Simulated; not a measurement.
# CsPbCl3 (Pm-3m): following an unstable mode, part 2 of 2

Aim: this structure of CsPbCl3 (Pm-3m) is to be tested for unstable modes, and one is followed downhill.

DFT PBEsol, scalar-relativistic, plane waves, PAW; PAW set soft_1.

So far, highest frequency on the path or at a solved wavevector (cm⁻¹): step 2 (phonons on a q mesh) 263. Also lowest frequency on the path (cm⁻¹): step 2 -47.9.

## Step 6: Relaxing from the distorted cell

Starting from the lowest point found, all atoms and the cell are let go, so that strain and other modes of the same symmetry can join in.

Input file input.yaml:

```yaml
crystal:
  lattice:
    - [5.6186639858, 5.6186639858, 0.0]
    - [5.6186639858, 0.0, 5.6186639858]
    - [5.6186639858, 0.0, -5.6186639858]
  atoms:
    - { symbol: Cs, position: [0.0, 0.0, 0.0] }
    - { symbol: Cs, position: [0.0, 0.5, 0.5] }
    - { symbol: Pb, position: [0.5, 0.25, 0.75] }
    - { symbol: Pb, position: [0.5, 0.75, 0.25] }
    - { symbol: Cl, position: [0.4244902223, 0.0755097777, 0.0755097777] }
    - { symbol: Cl, position: [0.5755097777, 0.4244902223, 0.4244902223] }
    - { symbol: Cl, position: [0.5, -0.0377548889, 0.5377548889] }
    - { symbol: Cl, position: [0.5, 0.5377548889, -0.0377548889] }
    - { symbol: Cl, position: [0.0, 0.5377548889, -0.0377548889] }
    - { symbol: Cl, position: [0.0, -0.0377548889, 0.5377548889] }
kpoints:
  mp_grid: { grid: [6, 6, 6] }
hamiltonian:
  xc: pbesol
  pseudopotentials: { kind: paw, paw: { folder: soft_1 }, xc_functional: pbe }
scf:
  occupations: { method: fixed }
output:
  forces: true
  stress: true
  eigenvalues: true
relax:
  adjacent_minimum: "off"
  f_tol: 0.002
  max_steps: 120
  cell: { stress_tol: 0.03 }
```

Started as:

```
$ dft run input.yaml --threads 4 --pin off --max-ram 10240MiB --backend cpu --events-out ev --progress --plain --runs-dir out
```

Numbers of over 12 decimals in the logs are rounded to 6 here.

The program printed:

```text
[...]
Crystal: 10 atoms, lattice volume = 354.756 Å³
Basis set: ecut = 420 eV, 6879 PW (Γ), exchange–correlation on 108×108×108 points (8 copies of the dense FFT grid, shifted against one another)
Bands: 54, of which v1, the nominal top of the filled ones, is band 44 counted from 1 (43 counted from 0)
Symmetry: 8 space group operations
[...]
k-points: 46 of 216
[...]
SCF iter   1: F=—  HF=-41068.520025 eV  |F-HF|=—  |Δ(HF+E_count)|=         —  Δρ=2.47e-2  dr2=5.11e0  ethr=3.10e-3  ⟨swp⟩=6.2  Hψ=9615  notcnv=0  defer=315
[...]
SCF iter   8: F=-41066.065763 eV  HF=-41066.065763 eV  |F-HF|=1.61e-8  |Δ(HF+E_count)|=   8.52e-8  Δρ=1.98e-6  dr2=1.88e-8  ethr=1.14e-10  ⟨swp⟩=19.4  Hψ=17956  notcnv=0
SCF 1 converged in 8 iterations: F = -41066.065763 eV  dr2 = 1.88e-8
[...]
relax step   1: F+E_penalty+E_count = -41066.06576324 eV  Δ(F+E_penalty+E_count) = +0.000e0 eV  max|allowed force component| = 8.668e-2 eV/Å  Δτ_max = 0.0000 Å  P = -0.467 GPa  Ω = 354.756 Å³  (8 SCF iters, dr2 threshold 1.00e-7 eV, accepted)
Crystal: 10 atoms, lattice volume = 349.912 Å³
Basis set: ecut = 420 eV, 6855 PW (Γ), exchange–correlation on 108×108×108 points (8 copies of the dense FFT grid, shifted against one another)
[...]
iter 1 solved again at ethr=4.21e-6 eV; its pass at ethr=3.10e-3 eV (dr2=3.71e-3 eV) is discarded
[...]
SCF iter   5: F=-41066.087558 eV  HF=-41066.087558 eV  |F-HF|=3.09e-7  |Δ(HF+E_count)|=   2.66e-7  Δρ=8.27e-6  dr2=2.89e-7  ethr=1.14e-9  ⟨swp⟩=16.5  Hψ=16776  notcnv=0
SCF 2 converged in 5 iterations: F = -41066.087558 eV  dr2 = 2.89e-7
[...]
relax step   2: F+E_penalty+E_count = -41066.08755831 eV  Δ(F+E_penalty+E_count) = -2.180e-2 eV  max|allowed force component| = 6.128e-2 eV/Å  Δτ_max = 0.0201 Å  P = -0.162 GPa  Ω = 349.912 Å³  energy of the carried Pulay correction = +2.294e-4 eV  (5 SCF iters, dr2 threshold 1.00e-6 eV, accepted)
Crystal: 10 atoms, lattice volume = 346.282 Å³
Basis set: ecut = 420 eV, 6755 PW (Γ), exchange–correlation on 108×108×108 points (8 copies of the dense FFT grid, shifted against one another)
[...]
SCF iter   6: F=-41066.101815 eV  HF=-41066.101815 eV  |F-HF|=1.29e-8  |Δ(HF+E_count)|=   1.58e-6  Δρ=5.32e-6  dr2=1.34e-7  ethr=2.81e-10  ⟨swp⟩=17.3  Hψ=16522  notcnv=0
SCF 3 converged in 6 iterations: F = -41066.101815 eV  dr2 = 1.34e-7
[...]
relax step   3: F+E_penalty+E_count = -41066.10181511 eV  Δ(F+E_penalty+E_count) = -1.426e-2 eV  max|allowed force component| = 2.328e-2 eV/Å  Δτ_max = 0.0602 Å  P = +0.044 GPa  Ω = 346.282 Å³  energy of the carried Pulay correction = +4.047e-4 eV  (6 SCF iters, dr2 threshold 2.47e-7 eV, accepted)
[...]
relax step   4: F+E_penalty+E_count = -41066.10503747 eV  Δ(F+E_penalty+E_count) = -3.222e-3 eV  max|allowed force component| = 6.820e-3 eV/Å  Δτ_max = 0.0493 Å  P = +0.002 GPa  Ω = 345.706 Å³  energy of the carried Pulay correction = +4.329e-4 eV  (6 SCF iters, dr2 threshold 3.39e-8 eV, accepted)
[...]
relax step   5: F+E_penalty+E_count = -41066.10517523 eV  Δ(F+E_penalty+E_count) = -1.378e-4 eV  max|allowed force component| = 8.077e-4 eV/Å  Δτ_max = 0.0065 Å  P = +0.002 GPa  Ω = 345.827 Å³  energy of the carried Pulay correction = +4.269e-4 eV  (6 SCF iters, dr2 threshold 2.91e-9 eV, accepted)
[...]
relax step   6: F+E_penalty+E_count = -41066.10517356 eV  Δ(F+E_penalty+E_count) = +1.670e-6 eV  max|allowed force component| = 4.992e-4 eV/Å  Δτ_max = 0.0020 Å  P = -0.001 GPa  Ω = 345.882 Å³  energy of the carried Pulay correction = +4.243e-4 eV  (6 SCF iters, accepted)
[...]
SCF iter   4: F=-41066.104763 eV  HF=-41066.104763 eV  |F-HF|=6.55e-11  |Δ(HF+E_count)|=   2.02e-8  Δρ=8.32e-8  dr2=7.99e-12  ethr=1.00e-12  ⟨swp⟩=18.6  Hψ=20406  notcnv=0
SCF 7 converged in 4 iterations: F = -41066.104763 eV  dr2 = 7.99e-12
relax step   7: F+E_penalty+E_count = -41066.10476279 eV  Δ(F+E_penalty+E_count) = +4.108e-4 eV  max|allowed force component| = 5.052e-4 eV/Å  Δτ_max = 0.0000 Å  P = -0.001 GPa  Ω = 345.882 Å³  stress off target by 1.79e-3 GPa  SCF on the basis re-selected at this cell (its energy is not comparable with the rows above)  (4 SCF iters)
basis re-selected at this cell: Δ(F+E_penalty+E_count) = +4.108e-4 eV, ΔP = -0.000 GPa vs the last step (what re-selecting the basis moved, of the pressure what is left beyond the Pulay correction that the steps carried, after the strain that the cell walked since its last selection, with what the two solves' SCF thresholds leave and, on support functions, any second-order correction that the steps lacked; it is no m [...]
SCF converged after 4 iterations
Free energy (F): -41066.104763 eV
[...]
Internal energy: -41066.104763 eV  (E = F + TS)
E sigma→0 (E₀):  -41066.104763 eV
Fermi energy:    3.741566 eV
[...]
--- Forces (eV/Å), atoms counted from 1 ---
  atom   1  Cs    -0.00030151     0.00030151    -0.00000000
  atom   2  Cs     0.00030151    -0.00030151     0.00000000
  atom   3  Pb    -0.00000000     0.00000000    -0.00000000
  atom   4  Pb    -0.00000000     0.00000000     0.00000000
  atom   5  Cl     0.00050515    -0.00050515    -0.00000000
  atom   6  Cl    -0.00050515     0.00050515     0.00000000
  atom   7  Cl     0.00000000     0.00000000     0.00038744
  atom   8  Cl    -0.00000000    -0.00000000    -0.00038744
  atom   9  Cl     0.00000000     0.00000000    -0.00038744
  atom  10  Cl    -0.00000000    -0.00000000     0.00038744
  max |Σ_I F_I| component: 6.51e-19 eV/Å
--- Stress (GPa, compression-positive) ---
       -0.001511      -0.000282       0.000000
       -0.000282      -0.001511       0.000000
        0.000000       0.000000      -0.001121
  P = ⅓ Tr σ = -0.0014 GPa (-0.014 kbar)
--- Band table (eV; the first three rows and the last of 46) ---
  k-point 0: bands = [... 40 lower, 1.7814, 1.8231, 1.8937, 3.7416, 5.9560, 5.9873, 6.0528, 7.6775, ... 6 higher]
  k-point 1: bands = [... 40 lower, 1.7758, 1.8083, 1.9187, 3.3815, 6.1846, 6.2601, 6.3708, 7.8724, ... 6 higher]
  k-point 2: bands = [... 40 lower, 1.7372, 1.7801, 1.9462, 2.6816, 6.7813, 6.8627, 7.1115, 8.2405, ... 6 higher]
  k-point 45: bands = [... 40 lower, 1.6224, 1.7700, 2.4239, 2.7252, 6.5062, 6.6855, 7.2060, 8.4093, ... 6 higher]
--- Relaxed structure (6 steps of the walk, 6 accepted, 1 SCFs on fresh bases) ---
  F+E_penalty+E_count = -41066.10476279 eV   max|allowed force component| = 5.052e-4 eV/Å   (the final SCF, on the basis selected at the relaxed cell)
  cell:  # Å, volume = 345.8818 Å³
    - [5.527956, 5.527956, 0.0]
    - [5.590664, -0.062708, 5.533828]
    - [5.590664, -0.062708, -5.533828]
  atoms:
    - { symbol: Cs, position: [0.011555, -0.011555, -0.011555] }
    - { symbol: Cs, position: [-0.011555, 0.511555, 0.511555] }
    - { symbol: Pb, position: [0.5, 0.250000, 0.750000] }
    - { symbol: Pb, position: [0.5, 0.750000, 0.250000] }
    - { symbol: Cl, position: [0.418948, 0.081052, 0.081052] }
    - { symbol: Cl, position: [0.581052, 0.418948, 0.418948] }
    - { symbol: Cl, position: [0.5, -0.045479, 0.545479] }
    - { symbol: Cl, position: [0.5, 0.545479, -0.045479] }
    - { symbol: Cl, position: [0.0, 0.545479, -0.045479] }
    - { symbol: Cl, position: [0.0, -0.045479, 0.545479] }
```

Wall time 1.9 min (4 threads of Arm Neoverse V1, shared host); peak memory 1.2 GiB; 7.6 min of CPU time.

Step by step:

```tsv
step	energy less that of the first step (eV)	largest force component (eV/Å)	pressure (GPa)	volume (Å³)
1	0.0000	0.0867	-0.47	354.76
2	-0.0218	0.0613	-0.16	349.91
3	-0.0361	0.0233	0.04	346.28
4	-0.0393	0.0068	0.00	345.71
5	-0.0394	0.0008	0.00	345.83
6	-0.0394	0.0005	0.00	345.88
7*	-0.0390	0.0005	0.00	345.88
```

Relaxation steps marked * repeat the geometry before them on a plane-wave basis chosen anew for their cell, so energy and pressure can jump there.

Forces are held to the 8 operations that the run works with; a distortion that breaks them can't arise in this run.

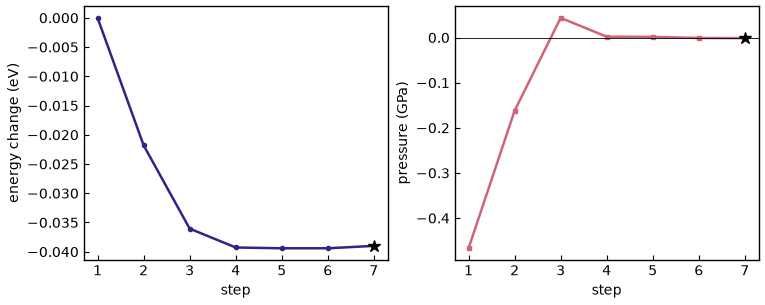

Energy and pressure along the relaxation. Stars mark steps on a basis chosen anew.

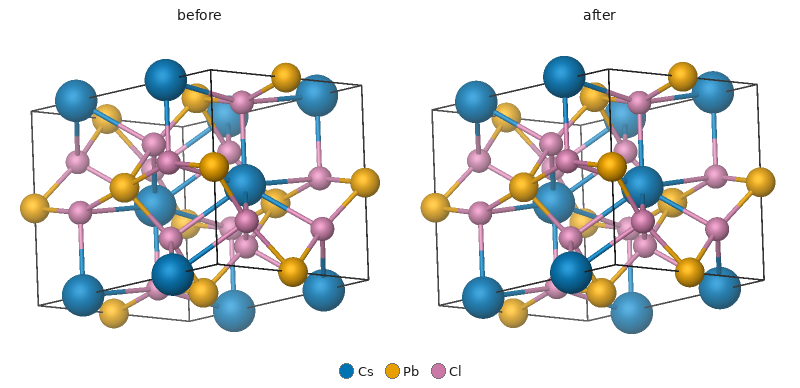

Before and after, at one scale.

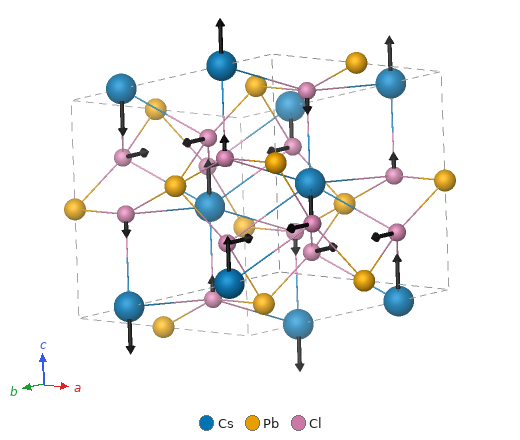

Displacements in the relaxation, exaggerated, measured against the changing cell; the longest in the cell stands for 0.09 Å. Some periodic images of atoms are drawn too.

```tsv
conventional cell, symmetrised	before	after	change
a (Å)	7.946	7.818	-1.6 %
b (Å)	11.237	11.068	-1.5 %
c (Å)	7.946	7.995	+0.6 %
volume (Å³/atom)	35.48	34.59	-2.5 %
```

The atoms that moved most (Å, as changes of fractional coordinates times the final cell):

```tsv
atom	dx	dy	dz	length
Cs2	0.065	-0.065	0.000	0.092
Cs1	-0.065	0.065	0.000	0.092
Cl7	0.000	0.000	-0.085	0.085
Cl10	0.000	0.000	-0.085	0.085
Cl9	0.000	0.000	0.085	0.085
Cl8	0.000	0.000	0.085	0.085
Cl6	-0.031	0.031	0.000	0.044
Cl5	0.031	-0.031	0.000	0.044
```

This step gave:

```yaml
pressure: -0.001381 GPa
gap_on_the_k_mesh: 2.214 eV
volume_per_atom: 34.59 Å³
```

The distorted start has space group Imma; the relaxation ends in Imma.

## Step 7: The new phase in its own primitive cell

The relaxed structure is symmetrised, reduced to its primitive cell and relaxed tightly, as its phonons need.

input.yaml, the sections that differ from step 6:

```yaml
crystal:
  lattice:
    - [-3.9088553774, 5.5338275763, 3.9975372757]
    - [3.9088553774, -5.5338275763, 3.9975372757]
    - [3.9088553774, 5.5338275763, -3.9975372757]
  atoms:
    - { symbol: Cs, position: [0.7384446459, 0.9884446459, 0.75] }
    - { symbol: Cs, position: [0.2615553541, 0.0115553541, 0.25] }
    - { symbol: Pb, position: [0.0, 0.5, 0.5] }
    - { symbol: Pb, position: [0.5, 0.5, 0.0] }
    - { symbol: Cl, position: [0.8310521467, 0.5810521467, 0.25] }
    - { symbol: Cl, position: [0.1689478533, 0.4189478533, 0.75] }
    - { symbol: Cl, position: [0.7045213537, 0.0, 0.2045213537] }
    - { symbol: Cl, position: [0.2954786463, 0.0, 0.7954786463] }
    - { symbol: Cl, position: [0.2954786463, 0.5, 0.2954786463] }
    - { symbol: Cl, position: [0.7045213537, 0.5, 0.7045213537] }
relax:
  adjacent_minimum: "off"
  f_tol: 0.001
  max_steps: 60
  cell: { stress_tol: 0.01 }
# kpoints, hamiltonian, scf, output: as in step 6
```

The program printed:

```text
[...]
Crystal: 10 atoms, lattice volume = 345.882 Å³
Basis set: ecut = 420 eV, 6759 PW (Γ), exchange–correlation on 108×108×108 points (8 copies of the dense FFT grid, shifted against one another)
Bands: 54, of which v1, the nominal top of the filled ones, is band 44 counted from 1 (43 counted from 0)
Symmetry: 8 space group operations
[...]
k-points: 46 of 216
[...]
- { symbol: Pb, position: [0.0, 0.5, 0.5] }
    - { symbol: Pb, position: [0.500000, 0.500000, 0.0] }
    - { symbol: Cl, position: [0.831052, 0.581052, 0.250000] }
    - { symbol: Cl, position: [0.168948, 0.418948, 0.75] }
    - { symbol: Cl, position: [0.704521, 5.551115123125783e-17, 0.204521] }
    - { symbol: Cl, position: [0.295479, 0.0, 0.795479] }
    - { symbol: Cl, position: [0.295479, 0.5, 0.2954786463] }
    - { symbol: Cl, position: [0.704521, 0.5, 0.7045213537] }
[key lines of the parts left out:]
SCF converged after 6 iterations
Free energy (F): -41066.104763 eV
Fermi energy:    3.741566 eV
P = ⅓ Tr σ = -0.0014 GPa (-0.014 kbar)
```

The job ended after 38 s (4 threads; peak memory 1.2 GiB; 2.5 min of CPU time).

Little changed from the start: no atom moved by 0.005 Å and no cell edge by 0.1 %.

This step gave:

```
pressure           : -0.001380 GPa
direct gap on mesh : 2.214 eV
```

The largest force component left is 0.71 meV/Å and the pressure is -0.001 GPa, within the tolerances set. The cell now holds 34.59 Å³/atom.

## Step 8: Results

```json
{
 "unstable mode of the parent": "q = (-0.5, -0.5, -0.5), 48i cm⁻¹",
 "depth at the lowest point sampled": "10.1 meV/atom",
 "largest atomic shift at that point": "0.6 Å",
 "space group reached (within 0.01 Å)": "Imma",
 "energy gained over the parent (first relaxation, on the mesh of the frozen mode)": "14.0 meV/atom",
 "volume per atom, phase reached": "34.6 Å³",
 "gap on the k-mesh, phase reached": "2.21 eV"
}
```

In words: Along this mode the structure falls into Imma, 14.0 meV/atom below the parent. At the parent's cell the well is 10.12 meV/atom deep on the steps tried, with its lowest point at a shift of 0.6 Å. That is the last step tried, so the steps alone don't bracket the bottom of the well. Relaxing atoms and cell changes the gain by +3.90 meV/atom against the lowest step (energies at zero smearing). The modes of the phase reached were not computed on this path. Of the 4 patterns followed to their end from this parent, this one ends 0.503 meV/atom above the lowest, I4/mcm. Another end point lies within 1 meV/atom; how such a difference moves with mesh and cutoff was not tested. Each path keeps the symmetry of its pattern, so a lower phase may lie along a pattern not tried. Spin-orbit coupling is left out, which can matter for the heavy elements here. The PAW files were made for PBE and serve the other functionals too.

[Logs are printed without paths, hosts, clocks, repeated set-up lines and the standing remarks that a program may print on its own settings, such as how far it seeks lower states.]

[Hosts, paths, dates, database ids (printed as entryN), source tags and the programs' standing remarks are cut or masked in the printed files.]
